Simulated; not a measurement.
## Run report: C₂H₇NO, geometry relaxation (part 1 of 2)

C₂H₇NO, SMILES N.CC=O, computed with RKS PBE0-D4/def2-TZVP.

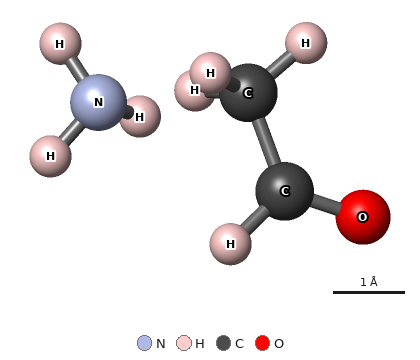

**Figure 1.** The structure as given in the input (ball-and-stick view, seen at a tilt). Bond lengths as drawn: C–C 1.50 Å, C–H 1.11 to 1.14 Å, C–O 1.22 Å and H–N 1.03 Å.

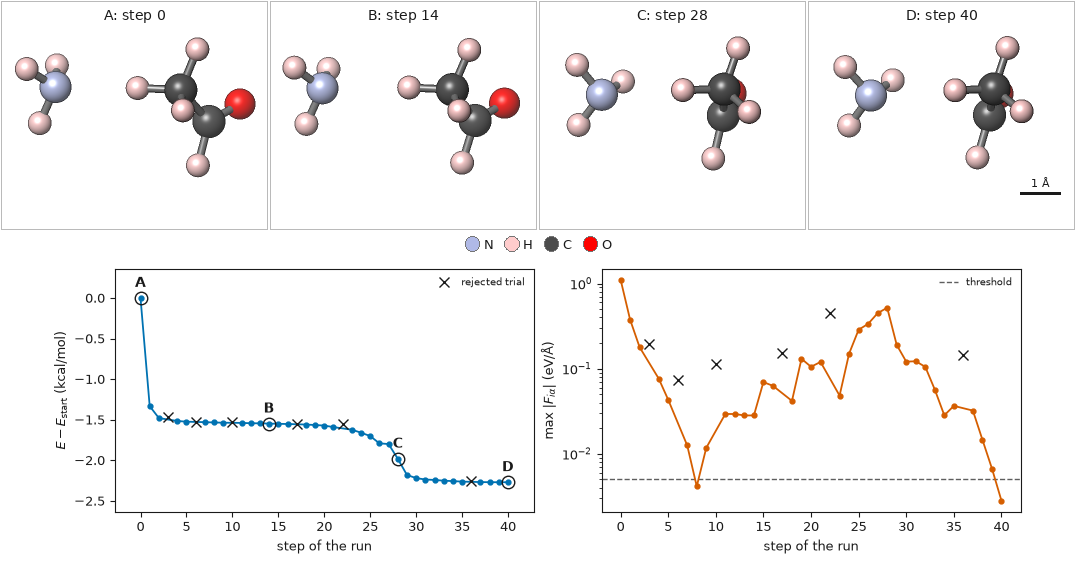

**Figure 2.** Frames of the relaxation (ball-and-stick view, seen at a tilt) above the curves, on which the letters mark them (the first geometry is step 0 here and step 1 in the log).

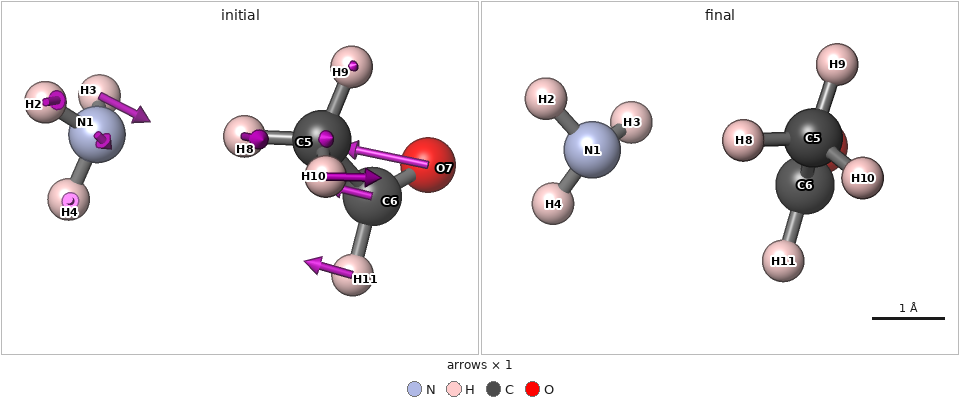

**Figure 3.** Before (left) and after (right) the relaxation, at one scale (ball-and-stick view, seen at a tilt). The pink arrows give the displacements, at true length. After 40 geometry steps the energy has fallen by 2.27 kcal/mol. The largest force component goes from 1.1 to 0.0028 eV/Å. The line search rejected the trial steps at points 3, 6, 10, 17, 22, 36 (counted from 0) and went back. O7 moves most after the best rigid fit: 1.29 Å. By element the largest moves are O 1.29 Å, H 1.06 Å, C 0.68 Å, N 0.37 Å. Distances before and after: C5–H8 1.123 → 1.094 Å, C6–H11 1.139 → 1.111 Å, N1–H2 1.030 → 1.013 Å, C5–H10 1.110 → 1.094 Å. Among the angles that change: H2–N1–H3 105.2° → 107.2°. (Atoms are counted from 1 in the order of the input.)

The input and output of the run follow.

**The input**
```yaml
crystal:
  periodic: [false, false, false]
  atoms:
    - {symbol: N, position_ang: [-0.270290, -0.158014, -2.116512]}
    - {symbol: H, position_ang: [-1.119010, -0.326377, -2.674693]}
    - {symbol: H, position_ang: [0.063480, 0.772309, -2.406080]}
    - {symbol: H, position_ang: [0.429522, -0.820344, -2.480433]}
    - {symbol: C, position_ang: [-0.496019, 0.015276, 1.212415]}
    - {symbol: C, position_ang: [0.929742, 0.184572, 1.645848]}
    - {symbol: O, position_ang: [1.421100, 1.203973, 2.091433]}
    - {symbol: H, position_ang: [-0.507225, -0.083371, 0.094078]}
    - {symbol: H, position_ang: [-1.106671, 0.885130, 1.521844]}
    - {symbol: H, position_ang: [-0.916504, -0.929515, 1.616721]}
    - {symbol: H, position_ang: [1.571874, -0.743539, 1.495479]}
basis:
  gaussian: {orbitals: def2-TZVP}
hamiltonian: {xc: pbe0, dispersion: d4}
relax: {f_tol: 0.005, max_steps: 200}
```

Launched with:
```bash
dft run in.yaml --threads 4 --pin off --events-out ev --progress --plain --max-ram 9574MiB
```

**The program's output**
```
Functional definition: PBE0
  name "PBE0"
  cite "Adamo & Barone, J. Chem. Phys. 110, 6158 (1999) doi:10.1063/1.478522"
  cite "Perdew, Burke & Ernzerhof, Phys. Rev. Lett. 77, 3865 (1996) doi:10.1103/PhysRevLett.77.3865"
  parent pbe
  parameter a = 0.25
  parameter kappa = 0.804
  parameter beta = 0.06672455060314922
  exchange = (1 - a)*pbe_x(kappa = kappa, mu = beta*pi^2/3) + a*exact_x
  correlation = pbe_c(beta = beta)
974 factors; their error is unknown
mean field evaluation 1: about -5710.5757 eV, gradient 7.3e1 eV
mean field evaluation 2: about -5702.5199 eV, gradient 9.5e1 eV
mean field evaluation 4: about -5720.5379 eV, gradient 5.5e0 eV
mean field evaluation 8: about -5720.5932 eV, gradient 2.7e-1 eV
mean field evaluation 16: about -5720.5887 eV, gradient 4.0e-4 eV
mean field -5720.58868747 eV, -210.2277567104 hartree, gradient 5.7e-5 eV, S^2 0.000000; 0 other end points of the search recorded, 0 dependent functions left out
the calculation of the forces begins
reference -5720.58871882 eV, -210.2277578623 hartree; 17, 17 occupied and 149, 149 virtual orbitals, 974 factors
relax step   1: F+E_penalty+E_count = -5720.68642525 eV  Δ(F+E_penalty+E_count) = +0.000e0 eV  max|allowed force component| = 1.115e0 eV/Å  Δτ_max = 0.0000 Å  (28 SCF iters, accepted)
these checks for a lower state are left out or cut short: starts, cluster_reference, orbital_swaps, neighbouring_geometries, increment
974 factors; their error is unknown
mean field -5720.65016094 eV, -210.2300158187 hartree, gradient 1.2e-5 eV, S^2 0.000000; 0 other end points of the search recorded, 0 dependent functions left out
[... from here on the field's lines of each further geometry are left out, up to the last ...]
relax step   2: F+E_penalty+E_count = -5720.74421286 eV  Δ(F+E_penalty+E_count) = -5.779e-2 eV  max|allowed force component| = 3.770e-1 eV/Å  Δτ_max = 0.1377 Å  (32 SCF iters, accepted)
relax step   3: F+E_penalty+E_count = -5720.75058935 eV  Δ(F+E_penalty+E_count) = -6.376e-3 eV  max|allowed force component| = 1.788e-1 eV/Å  Δτ_max = 0.0660 Å  (34 SCF iters, accepted)
relax step   4: F+E_penalty+E_count = -5720.75025046 eV  Δ(F+E_penalty+E_count) = +3.389e-4 eV  max|allowed force component| = 1.952e-1 eV/Å  Δτ_max = 0.0209 Å  (34 SCF iters, rejected (line search))
relax step   5: F+E_penalty+E_count = -5720.75214265 eV  Δ(F+E_penalty+E_count) = -1.553e-3 eV  max|allowed force component| = 7.669e-2 eV/Å  Δτ_max = 0.0102 Å  (34 SCF iters, accepted)
relax step   6: F+E_penalty+E_count = -5720.75251318 eV  Δ(F+E_penalty+E_count) = -3.705e-4 eV  max|allowed force component| = 4.323e-2 eV/Å  Δτ_max = 0.0255 Å  (33 SCF iters, accepted)
relax step   7: F+E_penalty+E_count = -5720.75249038 eV  Δ(F+E_penalty+E_count) = +2.280e-5 eV  max|allowed force component| = 7.370e-2 eV/Å  Δτ_max = 0.0136 Å  (34 SCF iters, rejected (line search))
relax step   8: F+E_penalty+E_count = -5720.75278164 eV  Δ(F+E_penalty+E_count) = -2.685e-4 eV  max|allowed force component| = 1.253e-2 eV/Å  Δτ_max = 0.0066 Å  (35 SCF iters, accepted)
relax step   9: F+E_penalty+E_count = -5720.75293835 eV  Δ(F+E_penalty+E_count) = -1.567e-4 eV  max|allowed force component| = 4.146e-3 eV/Å  Δτ_max = 0.0156 Å  (34 SCF iters, accepted)
relax step  10: F+E_penalty+E_count = -5720.75306970 eV  Δ(F+E_penalty+E_count) = -1.313e-4 eV  max|allowed force component| = 1.176e-2 eV/Å  Δτ_max = 0.0299 Å  (32 SCF iters, accepted)
relax step  11: F+E_penalty+E_count = -5720.75282885 eV  Δ(F+E_penalty+E_count) = +2.409e-4 eV  max|allowed force component| = 1.145e-1 eV/Å  Δτ_max = 0.0506 Å  (32 SCF iters, rejected (line search))
relax step  12: F+E_penalty+E_count = -5720.75317279 eV  Δ(F+E_penalty+E_count) = -1.031e-4 eV  max|allowed force component| = 2.938e-2 eV/Å  Δτ_max = 0.0250 Å  (34 SCF iters, accepted)
relax step  13: F+E_penalty+E_count = -5720.75334265 eV  Δ(F+E_penalty+E_count) = -1.699e-4 eV  max|allowed force component| = 2.935e-2 eV/Å  Δτ_max = 0.0607 Å  (33 SCF iters, accepted)
relax step  14: F+E_penalty+E_count = -5720.75340696 eV  Δ(F+E_penalty+E_count) = -6.430e-5 eV  max|allowed force component| = 2.825e-2 eV/Å  Δτ_max = 0.0091 Å  (34 SCF iters, accepted)
relax step  15: F+E_penalty+E_count = -5720.75354808 eV  Δ(F+E_penalty+E_count) = -1.411e-4 eV  max|allowed force component| = 2.823e-2 eV/Å  Δτ_max = 0.0379 Å  (32 SCF iters, accepted)
relax step  16: F+E_penalty+E_count = -5720.75365451 eV  Δ(F+E_penalty+E_count) = -1.064e-4 eV  max|allowed force component| = 6.954e-2 eV/Å  Δτ_max = 0.0540 Å  (32 SCF iters, accepted)
relax step  17: F+E_penalty+E_count = -5720.75375649 eV  Δ(F+E_penalty+E_count) = -1.020e-4 eV  max|allowed force component| = 6.293e-2 eV/Å  Δτ_max = 0.0174 Å  (33 SCF iters, accepted)
relax step  18: F+E_penalty+E_count = -5720.75369572 eV  Δ(F+E_penalty+E_count) = +6.076e-5 eV  max|allowed force component| = 1.528e-1 eV/Å  Δτ_max = 0.0894 Å  (32 SCF iters, rejected (line search))
relax step  19: F+E_penalty+E_count = -5720.75404546 eV  Δ(F+E_penalty+E_count) = -2.890e-4 eV  max|allowed force component| = 4.185e-2 eV/Å  Δτ_max = 0.0436 Å  (31 SCF iters, accepted)
relax step  20: F+E_penalty+E_count = -5720.75429891 eV  Δ(F+E_penalty+E_count) = -2.534e-4 eV  max|allowed force component| = 1.308e-1 eV/Å  Δτ_max = 0.0963 Å  (32 SCF iters, accepted)
relax step  21: F+E_penalty+E_count = -5720.75460075 eV  Δ(F+E_penalty+E_count) = -3.018e-4 eV  max|allowed force component| = 1.053e-1 eV/Å  Δτ_max = 0.0117 Å  (34 SCF iters, accepted)
relax step  22: F+E_penalty+E_count = -5720.75540763 eV  Δ(F+E_penalty+E_count) = -8.069e-4 eV  max|allowed force component| = 1.200e-1 eV/Å  Δτ_max = 0.0847 Å  (32 SCF iters, accepted)
relax step  23: F+E_penalty+E_count = -5720.75374464 eV  Δ(F+E_penalty+E_count) = +1.663e-3 eV  max|allowed force component| = 4.570e-1 eV/Å  Δτ_max = 0.1951 Å  (32 SCF iters, rejected (line search))
relax step  24: F+E_penalty+E_count = -5720.75681689 eV  Δ(F+E_penalty+E_count) = -1.409e-3 eV  max|allowed force component| = 4.830e-2 eV/Å  Δτ_max = 0.0952 Å  (32 SCF iters, accepted)
relax step  25: F+E_penalty+E_count = -5720.75838464 eV  Δ(F+E_penalty+E_count) = -1.568e-3 eV  max|allowed force component| = 1.503e-1 eV/Å  Δτ_max = 0.0977 Å  (32 SCF iters, accepted)
relax step  26: F+E_penalty+E_count = -5720.76020778 eV  Δ(F+E_penalty+E_count) = -1.823e-3 eV  max|allowed force component| = 2.870e-1 eV/Å  Δτ_max = 0.1462 Å  (32 SCF iters, accepted)
relax step  27: F+E_penalty+E_count = -5720.76409074 eV  Δ(F+E_penalty+E_count) = -3.883e-3 eV  max|allowed force component| = 3.364e-1 eV/Å  Δτ_max = 0.1179 Å  (32 SCF iters, accepted)
relax step  28: F+E_penalty+E_count = -5720.76446945 eV  Δ(F+E_penalty+E_count) = -3.787e-4 eV  max|allowed force component| = 4.497e-1 eV/Å  Δτ_max = 0.1951 Å  (32 SCF iters, accepted)
relax step  29: F+E_penalty+E_count = -5720.77231658 eV  Δ(F+E_penalty+E_count) = -7.847e-3 eV  max|allowed force component| = 5.200e-1 eV/Å  Δτ_max = 0.1717 Å  (32 SCF iters, accepted)
relax step  30: F+E_penalty+E_count = -5720.78099875 eV  Δ(F+E_penalty+E_count) = -8.682e-3 eV  max|allowed force component| = 1.903e-1 eV/Å  Δτ_max = 0.0446 Å  (33 SCF iters, accepted)
relax step  31: F+E_penalty+E_count = -5720.78264899 eV  Δ(F+E_penalty+E_count) = -1.650e-3 eV  max|allowed force component| = 1.210e-1 eV/Å  Δτ_max = 0.0627 Å  (33 SCF iters, accepted)
relax step  32: F+E_penalty+E_count = -5720.78342566 eV  Δ(F+E_penalty+E_count) = -7.767e-4 eV  max|allowed force component| = 1.223e-1 eV/Å  Δτ_max = 0.0577 Å  (33 SCF iters, accepted)
relax step  33: F+E_penalty+E_count = -5720.78364725 eV  Δ(F+E_penalty+E_count) = -2.216e-4 eV  max|allowed force component| = 1.052e-1 eV/Å  Δτ_max = 0.0090 Å  (35 SCF iters, accepted)
relax step  34: F+E_penalty+E_count = -5720.78404510 eV  Δ(F+E_penalty+E_count) = -3.979e-4 eV  max|allowed force component| = 5.683e-2 eV/Å  Δτ_max = 0.0225 Å  (34 SCF iters, accepted)
relax step  35: F+E_penalty+E_count = -5720.78427189 eV  Δ(F+E_penalty+E_count) = -2.268e-4 eV  max|allowed force component| = 2.833e-2 eV/Å  Δτ_max = 0.0178 Å  (34 SCF iters, accepted)
relax step  36: F+E_penalty+E_count = -5720.78453805 eV  Δ(F+E_penalty+E_count) = -2.662e-4 eV  max|allowed force component| = 3.658e-2 eV/Å  Δτ_max = 0.0256 Å  (34 SCF iters, accepted)
relax step  37: F+E_penalty+E_count = -5720.78404927 eV  Δ(F+E_penalty+E_count) = +4.888e-4 eV  max|allowed force component| = 1.459e-1 eV/Å  Δτ_max = 0.0491 Å  (32 SCF iters, rejected (line search))
relax step  38: F+E_penalty+E_count = -5720.78478091 eV  Δ(F+E_penalty+E_count) = -2.429e-4 eV  max|allowed force component| = 3.218e-2 eV/Å  Δτ_max = 0.0239 Å  (32 SCF iters, accepted)
relax step  39: F+E_penalty+E_count = -5720.78485459 eV  Δ(F+E_penalty+E_count) = -7.369e-5 eV  max|allowed force component| = 1.465e-2 eV/Å  Δτ_max = 0.0106 Å  (34 SCF iters, accepted)
relax step  40: F+E_penalty+E_count = -5720.78486633 eV  Δ(F+E_penalty+E_count) = -1.174e-5 eV  max|allowed force component| = 6.720e-3 eV/Å  Δτ_max = 0.0022 Å  (35 SCF iters, accepted)
the calculation of the forces begins
reference -5720.67164132 eV, -210.2308052080 hartree; 17, 17 occupied and 149, 149 virtual orbitals, 974 factors
relax step  41: F+E_penalty+E_count = -5720.78487233 eV  Δ(F+E_penalty+E_count) = -6.003e-6 eV  max|allowed force component| = 2.815e-3 eV/Å  Δτ_max = 0.0021 Å  (35 SCF iters, accepted)
974 factors; their error is unknown
mean field evaluation 320: about -5720.6716 eV, gradient 6.0e-3 eV
mean field -5720.67161153 eV, -210.2308041134 hartree, gradient 1.1e-5 eV, S^2 0.000000; 1 other end points of the search recorded, 0 dependent functions left out
the calculation of the forces begins
reference -5720.67164132 eV, -210.2308052080 hartree; 17, 17 occupied and 149, 149 virtual orbitals, 974 factors
Total energy: -5720.78490212 eV, -210.2349674656 hartree
Atom 0 at     0.061787    -0.134605    -1.955743 Å, force    -0.000299     0.001820     0.000567 eV/Å
Atom 1 at    -0.722958     0.089765    -2.555348 Å, force     0.000672     0.000741     0.000921 eV/Å
Atom 2 at     0.504836     0.740907    -1.701179 Å, force    -0.001242    -0.002815    -0.001651 eV/Å
Atom 3 at     0.727123    -0.648557    -2.520482 Å, force     0.000929     0.000444     0.000116 eV/Å
Atom 4 at    -0.693652    -0.085140     1.443705 Å, force    -0.000470     0.000507    -0.000493 eV/Å
Atom 5 at     0.714677     0.124979     0.999573 Å, force     0.001513    -0.000532    -0.000395 eV/Å
Atom 6 at     1.229911     1.198333     0.830313 Å, force    -0.000715    -0.000011     0.000143 eV/Å
Atom 7 at    -1.215150    -0.640833     0.659093 Å, force    -0.000026    -0.000078     0.000255 eV/Å
Atom 8 at    -1.190948     0.866168     1.628792 Å, force    -0.000516     0.000152     0.000031 eV/Å
Atom 9 at    -0.708045    -0.703568     2.346463 Å, force     0.000134    -0.000030     0.000406 eV/Å
Atom 10 at     1.292419    -0.807350     0.824913 Å, force     0.000020    -0.000198     0.000100 eV/Å
Dipole moment:    -0.252763    -0.319235    -0.240552 e Å
```

**Trajectory as extended XYZ (Å, eV, eV/Å), 20 of the 41 frames kept, from step=1 to step=41**
```
11
Properties=species:S:1:pos:R:3:forces:R:3 step=1 energy=-5720.68642
N    -0.2703   -0.1580   -2.1165    0.1531   0.0704  -0.9703
H    -1.1190   -0.3264   -2.6747    0.4721   0.0870   0.3800
H     0.0635    0.7723   -2.4061   -0.1974  -0.5300   0.2255
H     0.4295   -0.8203   -2.4804   -0.4145   0.3738   0.2666
C    -0.4960    0.0153    1.2124   -0.1463   0.0886  -0.1273
C     0.9297    0.1846    1.6458    0.4845   0.3364   0.1868
O     1.4211    1.2040    2.0914   -0.5596  -1.1151  -0.4787
H    -0.5072   -0.0834    0.0941    0.0210   0.0589   0.6822
H    -1.1067    0.8851    1.5218    0.2864  -0.4506  -0.1514
H    -0.9165   -0.9295    1.6167    0.2271   0.4645  -0.1447
H     1.5719   -0.7435    1.4955   -0.3265   0.6161   0.1313
11
Properties=species:S:1:pos:R:3:forces:R:3 step=3 energy=-5720.75059
N    -0.2534   -0.1602   -2.2027    0.0076   0.0179  -0.1328
H    -1.1094   -0.3186   -2.7229   -0.0094  -0.0057   0.0448
H     0.0691    0.7655   -2.4624   -0.0013   0.0071   0.0448
H     0.4288   -0.8118   -2.5737    0.0077  -0.0184   0.0371
C    -0.4996    0.0137    1.2630    0.0175  -0.0291   0.0362
C     0.9236    0.1781    1.6678   -0.0594  -0.0766  -0.1788
O     1.4107    1.1893    2.0907    0.0730   0.1594   0.1194
H    -0.5289   -0.1117    0.1723   -0.0010  -0.0123  -0.0370
H    -1.0925    0.8779    1.5557   -0.0195   0.0418   0.0188
H    -0.9085   -0.9011    1.6992   -0.0286  -0.0313   0.0211
H     1.5601   -0.7211    1.5131    0.0135  -0.0527   0.0264
11
Properties=species:S:1:pos:R:3:forces:R:3 step=5 energy=-5720.75214
N    -0.2500   -0.1603   -2.2076    0.0085   0.0112  -0.0767
H    -1.1097   -0.3173   -2.7211   -0.0002  -0.0020   0.0249
H     0.0721    0.7676   -2.4588   -0.0028  -0.0055   0.0259
H     0.4316   -0.8127   -2.5777   -0.0022  -0.0028   0.0223
C    -0.5012    0.0128    1.2640    0.0081   0.0012  -0.0030
C     0.9246    0.1801    1.6599   -0.0211  -0.0301  -0.0029
O     1.4112    1.1911    2.0891    0.0143   0.0345   0.0156
H    -0.5379   -0.1163    0.1732   -0.0034  -0.0075  -0.0121
H    -1.0921    0.8790    1.5588   -0.0041   0.0119   0.0039
H    -0.9078   -0.9011    1.7064   -0.0050  -0.0060   0.0135
H     1.5594   -0.7229    1.5140    0.0080  -0.0047  -0.0112
```

The PBE0-D4/def2-TZVP relaxation behind this (11 atoms in its input) took 1.7 min on 4 threads of Arm Neoverse N1. The host was shared, and the program was a development build.
